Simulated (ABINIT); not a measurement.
# Lattice vibrations of Pt along high-symmetry lines

Pt, cubic, space group Fm3̄m (No. 225), a = 3.970 Å. Frequencies computed with PBE in ABINIT from force constants that density-functional perturbation theory gave on 4 × 4 × 4 wavevectors, at the computed lattice constants. The density of states is smoothed a little.

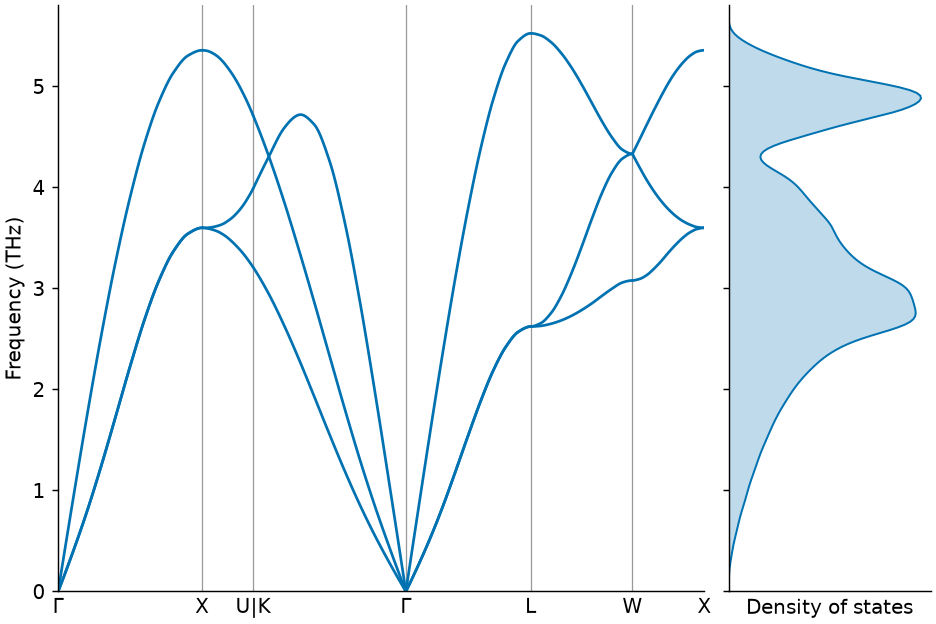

There is one atom in the primitive cell, so all three branches are acoustic. On the lines shown the spectrum ends at 5.53 THz, at L. Half of the modes lie below 3.21 THz. Along Γ–X, for example, the two lowest branches coincide: they are the transverse acoustic pair, which reaches 3.60 THz at X. The slopes of the acoustic branches next to Γ give speeds of sound towards X of 1.5 km/s for the two transverse waves and 3.5 km/s for the longitudinal one.

Measured cost of this study's runs, whether or not they are used above (ABINIT, PBE, Pt, 1 atom, k-mesh 12×12×12, cutoff 38 Ha), on shared hosts:

| run | q-mesh | hardware | wall time |
| --- | --- | --- | --- |
| single point | – | 8 MPI ranks of Intel Xeon 6975P-C (Granite Rapids) | 7.9 s |
| phonons by linear response | 4×4×4 | 8 MPI ranks of Intel Xeon 6975P-C (Granite Rapids) | 27 min |
| phonon dispersion | 4×4×4 | 1 thread of Intel Xeon 6975P-C (Granite Rapids) | 0.64 s |

Each time is that of one step. Some steps read the files of earlier runs, which need not all be listed here.
